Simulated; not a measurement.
## Single-point calculation of SnO$_{2}$

The run: single-point calculation of SnO$_{2}$ (6 atoms in the cell). Method and program: DFT LDA, scalar-relativistic, plane waves, PAW, PAW set soft_1, no spin polarisation.

The structure derives from an entry of the Crystallography Open Database. Figures and captions count atoms from 1; the log counts them from 0 in places.

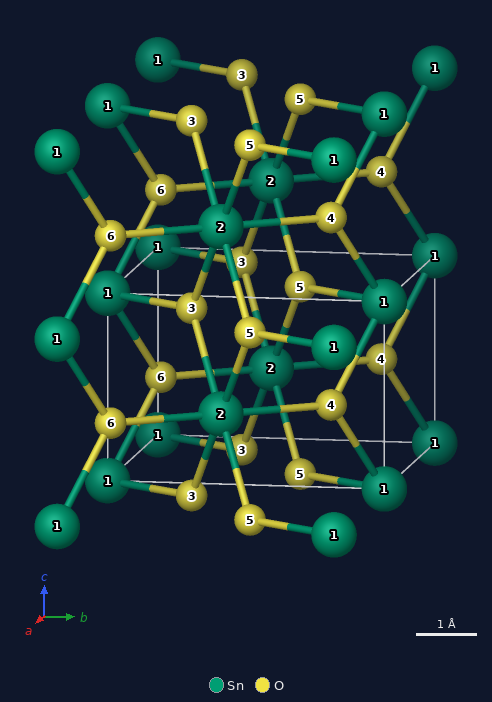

The input geometry (ball-and-stick view of the cell of the calculation, repeated 2 × 1 × 2, seen slightly off an axis; atoms are numbered from 1 in the order of the input). An atom can appear more than once, as a periodic image. Near neighbours in the periodic cell (some may lie outside the picture): Sn has 6 O at 2.07 to 2.08 Å; O has 3 Sn at 2.07 to 2.08 Å.

## Summary

- outcome: converged
- space group (tolerance 0.01 Å): Pnnm (58)
- electrons treated: 52
- free energy: −13980.3801 eV
- Fermi energy: 9.755 eV
- gap on the k-point mesh: 1.46 eV
- pressure: −4.18 GPa
- largest force (length of the vector): 0.477 eV/Å
- hardware: 2 threads of Arm Neoverse N1, 98 GiB of memory available, shared host
- wall time: 16 s (CPU time 32 s)
- peak memory: 0.45 GiB

## Notes

The program warns: the PAW datasets were made with another functional.

## The input
```yaml
crystal:
  lattice:
    - [4.7207174017, 0.0, 0.0]
    - [0.0, 4.7207174017, 0.0]
    - [0.0, 0.0, 3.1887553105]
  atoms:
    - { symbol: Sn, position: [0.0, 0.0, 0.0] }
    - { symbol: Sn, position: [0.5, 0.5, 0.5] }
    - { symbol: O, position: [0.2613199399, 0.3508931593, 0.0] }
    - { symbol: O, position: [0.2386800601, 0.8508931593, 0.5] }
    - { symbol: O, position: [0.7386800601, 0.6491068407, 0.0] }
    - { symbol: O, position: [0.7613199399, 0.1491068407, 0.5] }
basis:
  ecutwfc: 520.0
kpoints:
  mp_grid: { grid: [6, 6, 8] }
hamiltonian:
  xc: lda
  pseudopotentials: { kind: paw, paw: { folder: soft_1 } }
scf:
  occupations: { method: gaussian, width: 0.05 }
output:
  forces: true
  stress: true
  eigenvalues: true
  write_density: true
  write_potential: true
  elf: true
  volumetric_format: npy
```

Run as:
```bash
dft run input.yaml --threads 2 --pin off --max-ram 4096MiB --backend cpu --events-out ev --progress --plain --runs-dir out
```

## What the program printed
```
Warning: [file] the record states the generating functional pbe (its physics header spells it `PBE`), which answers neither for hamiltonian.xc's functional nor for the lda family's — results may be inconsistent (PPs are generated against a specific XC)
Warning: [file] the record states the generating functional pbe (its physics header spells it `PBE`), which answers neither for hamiltonian.xc's functional nor for the lda family's — results may be inconsistent (PPs are generated against a specific XC)
Engine: dft, aarch64-unknown-linux-gnu
Pseudopotentials: kind: paw
Pseudopotential: Sn, paw, valence charge 14, recommended cutoff 420 eV (normal), [file]
Pseudopotential: O, paw, valence charge 6, recommended cutoff 420 eV (normal), [file]
Functional definition: SPW92
  exchange = slater_x
  correlation = pw_c
Crystal: 6 atoms, lattice volume = 71.062 Å³
Basis set: ecut = 520 eV, 1931 PW (Γ)
Bands: 32, of which v1, the nominal top of the filled ones, is band 26 counted from 1 (25 counted from 0)
Symmetry: 8 space group operations
Space group: Pnnm (ITA 58), of the structure as read, at distance tolerance 4.1e-5 Å
k-points: 80 of 288
Non-local potential: Sn, projectors of the file, l = 0: 2, l = 1: 2, l = 2: 2, l = 3: 1
Non-local potential: O, projectors of the file, l = 0: 2, l = 1: 2, l = 2: 1
PAW form: soft (Blöchl's): semilocal exchange-correlation on the pseudo side does not see the compensation charge
PAW frozen core: Sn, regenerated for the run's functional, and the local potential with it (the file was generated under x = pbe(κ = 0.804, μ = 0.2195149727645171), c = pbe(β = 0.06672455060314922))
PAW frozen core: O, regenerated for the run's functional, and the local potential with it (the file was generated under x = pbe(κ = 0.804, μ = 0.2195149727645171), c = pbe(β = 0.06672455060314922))
PAW one-centre angular grid: Sn, 590 points (default); XC on 64 Gauss nodes
PAW one-centre angular grid: O, 110 points (default); XC on 64 Gauss nodes
Initial density: superposition of atomic densities (chi_scale 0.1, normalization cell, long waves kept (reshape's long-wave potential 0.00 eV rms))
Initial wavefunctions: pseudopotential atomic-orbital guess
Functional: x = slater, c = lda
SCF iter   1: F=—  HF=-13981.027580 eV  |F-HF|=—  |Δ(HF+E_count)|=         —  Δρ=6.72e-2  dr2=2.34e0  ethr=3.10e-3  ⟨swp⟩=6.2  Hψ=11926  notcnv=0  defer=6
preconditioner: auto → Resta (q_TF=auto, 2.590 Å⁻¹)  ε∞=3.6  [insulator: Δε(μ)=1.808 eV  Ē_g=19.715 eV  σ=0.050 eV  W_gap=1.00  n_scr=18 (ndim 8)  ℏωp=31.8 eV  f_vac=0.000  D(μ)=0.00/eV (n_scr^D=0)  ε∞_Penn≈3.6]
SCF iter   2: F=—  HF=-13980.548563 eV  |F-HF|=—  |Δ(HF+E_count)|=   4.79e-1  Δρ=3.44e-2  dr2=6.15e-1  ethr=3.10e-3  ⟨swp⟩=2.9  Hψ=5455  notcnv=0  defer=146
SCF iter   3: F=—  HF=-13980.380829 eV  |F-HF|=—  |Δ(HF+E_count)|=   1.68e-1  Δρ=4.41e-3  dr2=1.24e-2  ethr=1.18e-3  ⟨swp⟩=2.6  Hψ=4215  notcnv=0  defer=146
SCF iter   4: F=—  HF=-13980.379934 eV  |F-HF|=—  |Δ(HF+E_count)|=   8.95e-4  Δρ=9.15e-4  dr2=4.22e-4  ethr=2.39e-5  ⟨swp⟩=2.6  Hψ=4724  notcnv=0  defer=146
SCF iter   5: F=—  HF=-13980.380069 eV  |F-HF|=—  |Δ(HF+E_count)|=   1.35e-4  Δρ=1.25e-4  dr2=1.50e-5  ethr=8.12e-7  ⟨swp⟩=2.0  Hψ=4399  notcnv=0  defer=146
SCF iter   6: F=—  HF=-13980.380070 eV  |F-HF|=—  |Δ(HF+E_count)|=   9.41e-7  Δρ=2.29e-5  dr2=3.40e-7  ethr=2.88e-8  ⟨swp⟩=2.1  Hψ=4237  notcnv=0  defer=146
SCF iter   7: F=-13980.380070 eV  HF=-13980.380070 eV  |F-HF|=2.07e-8  |Δ(HF+E_count)|=   5.76e-8  Δρ=8.27e-6  dr2=3.87e-8  ethr=1.92e-10  ⟨swp⟩=15.8  Hψ=21785  notcnv=0
SCF 1 converged in 7 iterations: F = -13980.380070 eV  dr2 = 3.87e-8
  greatest PAW one-centre occupation: 0.997 electrons in one spin orbital (limit 2), on the Sn atom at site 0 (counted from 0), in its partial waves of l = 2
SCF converged after 7 iterations
Free energy (F): -13980.380070 eV
Harris-Foulkes:  -13980.380070 eV  (|F-HF|=2.07e-8)
Internal energy: -13980.380070 eV  (E = F + TS)
E sigma→0 (E₀):  -13980.380070 eV
Fermi energy:    9.755387 eV
--- Per-component energies (eV) ---
  E_band       = -121.185480
  E_kinetic    = 1013.818873
  E_local      = -3078.718336  (includes V_loc(G=0)·N_el)
  E_nonlocal   = 518.266585
  E_hartree    = 1394.304781
  E_xc         = -529.452169
  E_vxc        = -522.427753  (∫ρ·V_xc dr)
  E_paw        = -9066.888695  (= ΣΔE_a)
  E_vpaw       = -840.737196  (= ΣTr[D̂ρ^β])
  E_aug_tail   = 0.001041  (compensation charges beyond the density's cutoff)
  E_ewald      = -4232.949617
  E_core_change = 1.237468  (= ΣΔE_core)
  E_smearing   = -0.000000  (= −TS)
  E_closure    = 0.000000  (closes the sum)
  Σ components = -13980.380070   (vs F -13980.380070, Δ=0.00e0)
--- Forces (eV/Å), atoms counted from 1 ---
  atom   1  Sn     0.00000000     0.00000000    -0.00000000
  atom   2  Sn     0.00000000     0.00000000    -0.00000000
  atom   3  O      0.45881608    -0.13176033     0.00000000
  atom   4  O     -0.45881608    -0.13176033    -0.00000000
  atom   5  O     -0.45881608     0.13176033    -0.00000000
  atom   6  O      0.45881608     0.13176033     0.00000000
  max |Σ_I F_I| component: 1.67e-16 eV/Å
--- Stress (GPa, compression-positive) ---
       -5.429793       0.000000       0.000000
        0.000000      -2.608020       0.000000
        0.000000       0.000000      -4.514429
  P = ⅓ Tr σ = -4.1841 GPa (-41.841 kbar)
--- Band table (eV; the first three rows and the last of 80) ---
  k-point 0: bands = ["-11.6236", "-10.9013", "-10.6729", "-10.6458", "-10.6274", "-10.5536", "-10.5238", "-10.4298", "-10.4195", "-10.4110", "-9.3899", "-7.5365", "-7.2221", "-5.7202", "1.1619", "4.4967", "5.4271", "5.9221", "6.1059", "7.2393", "7.3816", "8.0052", "8.2759", "8.6316", "8.8363", "8.8701", "10.4828", "14.9772", "15.4432", "15.6374", "19.5003", "19.8095"]
  k-point 1: bands = ["-11.5536", "-10.8229", "-10.7739", "-10.7630", "-10.6448", "-10.5649", "-10.5168", "-10.4422", "-10.4307", "-10.4300", "-9.2943", "-7.2950", "-7.0098", "-5.8303", "1.1651", "4.6700", "5.2312", "5.9914", "6.2396", "6.3599", "7.0849", "7.4342", "7.7734", "8.7005", "8.8113", "8.9182", "11.3200", "15.3038", "16.0794", "16.2526", "18.6186", "19.8175"]
  k-point 2: bands = ["-11.3708", "-11.0466", "-11.0448", "-10.7054", "-10.5708", "-10.5545", "-10.4975", "-10.4818", "-10.4719", "-10.4316", "-8.9718", "-6.7512", "-6.5344", "-6.1832", "1.2235", "4.7518", "4.9707", "5.1524", "5.9634", "6.3615", "6.5584", "6.6385", "7.0142", "8.6340", "8.6342", "8.7112", "12.7928", "15.7601", "17.5078", "17.5575", "17.8406", "19.8084"]
  k-point 79: bands = ["-11.3899", "-11.3899", "-10.9343", "-10.9343", "-10.5321", "-10.5321", "-10.4551", "-10.4551", "-10.4058", "-10.4058", "-7.3123", "-7.3123", "-6.1487", "-6.1487", "1.3420", "1.3420", "4.2054", "4.2054", "6.7847", "6.7847", "6.8911", "6.8911", "8.2533", "8.2533", "8.7091", "8.7091", "13.8242", "13.8242", "18.0040", "18.0040", "19.8149", "19.8149"]
```

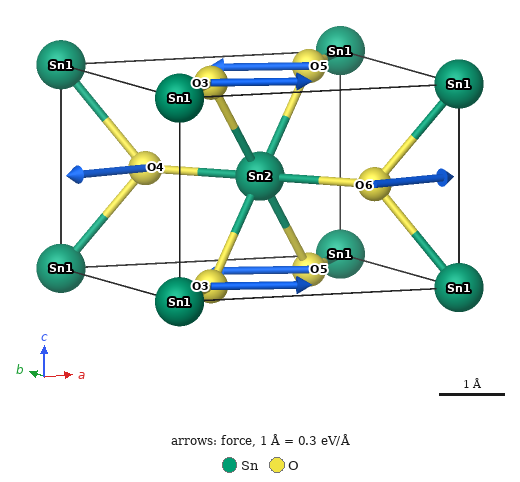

Forces on the atoms as blue arrows (ball-and-stick view of the cell of the calculation, seen slightly off an axis; atoms are numbered from 1 in the order of the input). The largest act on all 4 O atoms (0.48 eV/Å). The geometry is not a stationary point of this energy.

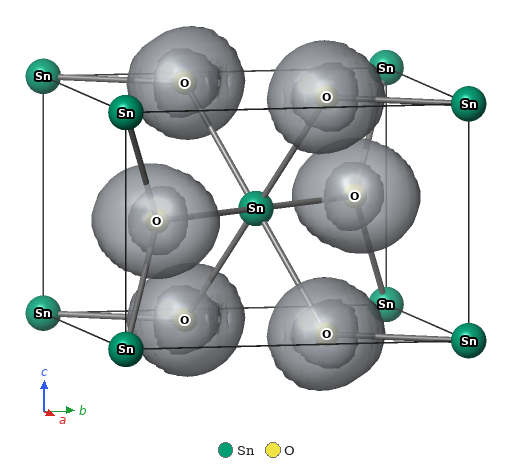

Isosurface of the ELF at 0.75 (grey), seen slightly off an axis. Core shells and regions of very low density are left out. Sticks mark near contacts. The outline is the cell set on symmetry axes. Values along the shortest contacts: Sn–O (2.07 Å): the ELF is about 0.25 at the midpoint. The fields are those of the smooth PAW valence density.

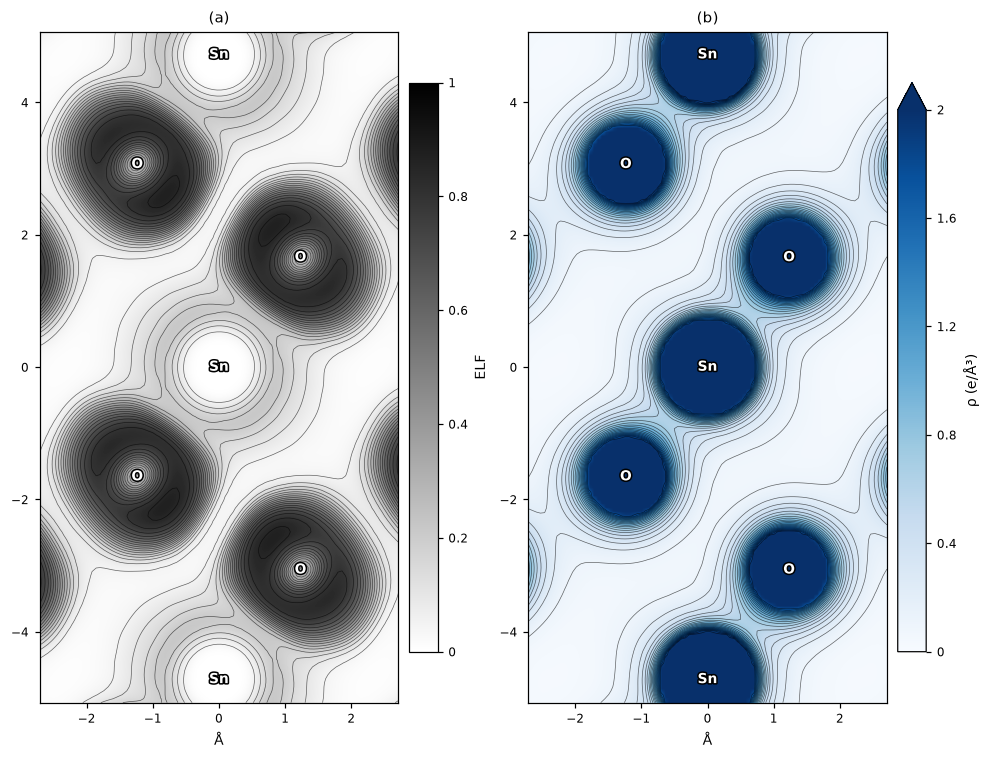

(a) electron localisation function; (b) valence electron density on the (001) plane of the conventional cell. The section cuts through Sn and O sites. Sn–O (2.07 Å): ρ is about 0.63 e/Å³ halfway; the ELF is about 0.25 at the midpoint. Away from the nuclei the density in this plane falls to 0.02 e/Å³ at its lowest.
